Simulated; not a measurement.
# CdS (F-43m): dielectric-dependent hybrid calculation

A script is to give a dielectric-dependent hybrid calculation; the system is CdS (F-43m).

All numbers are computed with an electronic-structure code, driven from Python. The levels of theory stand in the script.

## 1. Starting point

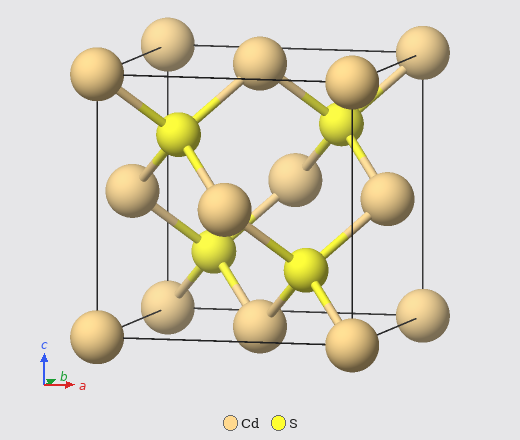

The starting structure, viewed slightly off an axis; cadmium orange, sulfur yellow. The cell is the conventional one. Atoms on cell faces are repeated.

No structure file is read: the coordinates are typed or built in the script.

## 2. The code

cds_ddh.py

```python
"""Dielectric-dependent hybrid for CdS."""

import dft as az
import numpy as np


def count_gap(report):
    # lowest empty less highest filled band, counting bands; zero where they overlap
    return max(report.get("gap_by_band_count_ev") or 0.0, 0.0)

xtal = (
    az.Lattice.fcc(5.833)
    .space_group(216)
    .atom("Cd", [0.0, 0.0, 0.0])
    .atom("S", [0.25, 0.25, 0.75])
    .primitive()
)

base = xtal.calculation().accuracy("high").kpoints(4, 4, 4, shift=0.5).occupations("fixed").band_table()
semilocal = base.functional("pbesol").run().report
hybrid = base.functional(exchange="pbesol", correlation="pbesol", exact_fraction="inverse_dielectric").run().report
alpha = hybrid["hybrid"]["exact_exchange_fraction"]
print(f"fraction of exact exchange {alpha:.4f}, so eps_inf = {1 / alpha:.2f} on this mesh")
print(f"gap by band count: {count_gap(semilocal):.3f} eV semilocal, {count_gap(hybrid):.3f} eV hybrid")
```

## 3. The input behind the calls

The engine receives this input (first run):

```yaml
crystal:
  lattice:
    bravais: fcc
    a: 5.833
  space_group: 216
  atoms:
    - { symbol: Cd, position: [0.0, 0.0, 0.0] }
    - { symbol: S, position: [0.25, 0.25, 0.75] }
  reduce_to_primitive: true
accuracy: high
kpoints:
  mp_grid:
    grid: [4, 4, 4]
    shift: [0.5, 0.5, 0.5]
hamiltonian:
  xc: pbesol
scf:
  occupations:
    method: fixed
output:
  eigenvalues: true
```

## 4. The run

Command:

```console
> python cds_ddh.py
```

Log:

```text
DeckWarning: basis.ecutwfc = 420 eV, auto-derived from the records' recommended cutoffs: set by Cd (normal level)
DeckWarning: crystal.symmetry: narrowed to the stabiliser of the k-point mesh — unitary ops 24 → 6; excluded 18 operations that carry a point of the 4×4×4 mesh (shift [0.5, 0.5, 0.5]) off the mesh (the run samples exactly the mesh kpoints.mp_grid names, as under crystal.symmetry.detect: false, and its converged state [...]
fraction of exact exchange 0.1554, so eps_inf = 6.44 on this mesh
gap by band count: 1.990 eV semilocal, 3.012 eV hybrid
```

(Warnings from the package without file and line, shortened.)

Wall time 30 s (1 thread of AMD EPYC 7R43 (Zen 3), shared host); peak memory 0.87 GiB.

## 5. Inputs of later runs

The engine's inputs for the other runs:

Run 2, against run 1:

```diff
@@ -16 +16,5 @@
-  xc: pbesol
+  xc:
+    exchange: pbesol
+    correlation: pbesol
+    exx:
+      coeff: inverse_dielectric
```

## 6. What each run gave

The 2 runs, in the order started:

```csv
run,functional,hamiltonian.xc.exchange,hamiltonian.xc.correlation,energy (eV/atom),gap on the mesh (eV),SCF cycles,CPU time (s)
1,pbesol,not set,not set,-4535.1116,1.99,6,0.75
2,not set,pbesol,pbesol,-4544.0376,3.01,10,27
```

Totals hang on functional and potentials, so only runs at one level compare.

## 7. What came out

| quantity | value |
| --- | --- |
| runs compared | 2 |
| gap on the mesh | 1.99 (pbesol) to 3.01 eV (the functional composed in the script) |

In words: The fraction is 0.1554, one over a dielectric constant of 6.44 on this mesh. It opens the gap from 1.990 to 3.012 eV, by 1.02 eV. Reading the output:
- The settings weren't tested for convergence.
- The k-point mesh is coarse, so energy and stress aren't converged.
- This mesh misses the zone centre, where many direct gaps lie, so the gap can be several times too large.
- The starting cell is as deposited in a crystallographic database.
- Levels are Kohn-Sham eigenvalues on this mesh, without spin-orbit coupling.
- The dielectric constant and the gaps are those of a coarse mesh. Spin-orbit coupling is left out, which matters for heavy elements.
